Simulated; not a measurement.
# GdAl: the cost of one run

Program: an electronic-structure code. Level of theory: DFT r²SCAN, with the methods named in each step. These are calculated values, not measurements.

## (1) Starting point

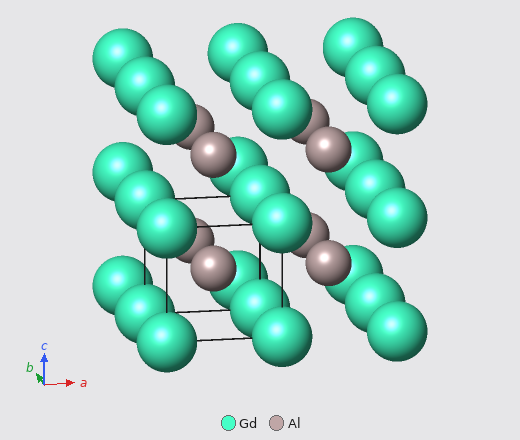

The starting structure, seen slightly off an axis (gadolinium teal, aluminium light grey). 2×2×2 cells are drawn. Atoms on the faces are drawn again on the opposite ones.

As a file:

```xyz
2
Lattice="3.6280 0.0000 0.0000 0.0000 3.6280 0.0000 0.0000 0.0000 3.6280" Properties=species:S:1:pos:R:3 pbc="T T T"
Gd    0.0000    0.0000    0.0000
Al    1.8140    1.8140    1.8140
```

Atoms are numbered in the order of the input: Gd1, Al2.

## (2) Free moments, LAPW

File input.yaml:

```yaml
crystal:
  lattice:
    - [3.62796413, 0.0, 0.0]
    - [0.0, 3.62796413, 0.0]
    - [0.0, 0.0, 3.62796413]
  atoms:
    - { symbol: Gd, position: [0.0, 0.0, 0.0], spin: 7.0 }
    - { symbol: Al, position: [0.5, 0.5, 0.5] }
magnetization:
  spin_polarized: true
kpoints:
  mp_grid: { grid: [9, 9, 9] }
scf:
  occupations: { method: fermi_dirac, width: 0.05 }
hamiltonian:
  xc: r2scan
  pseudopotentials: { kind: all_electron, lapw: { basis_error: 0.0005 } }
output:
  forces: true
  stress: true
  eigenvalues: false
  populations: true
```

The run is started by

```
$ dft run input.yaml --threads 1 --pin off --max-ram 3072MiB --backend cpu --events-out ev --progress --plain --runs-dir out
```

Q: Estimate wall time and peak memory on 1 thread of Arm Neoverse V1, shared host.

About 43 s, with a peak of 0.56 GiB.
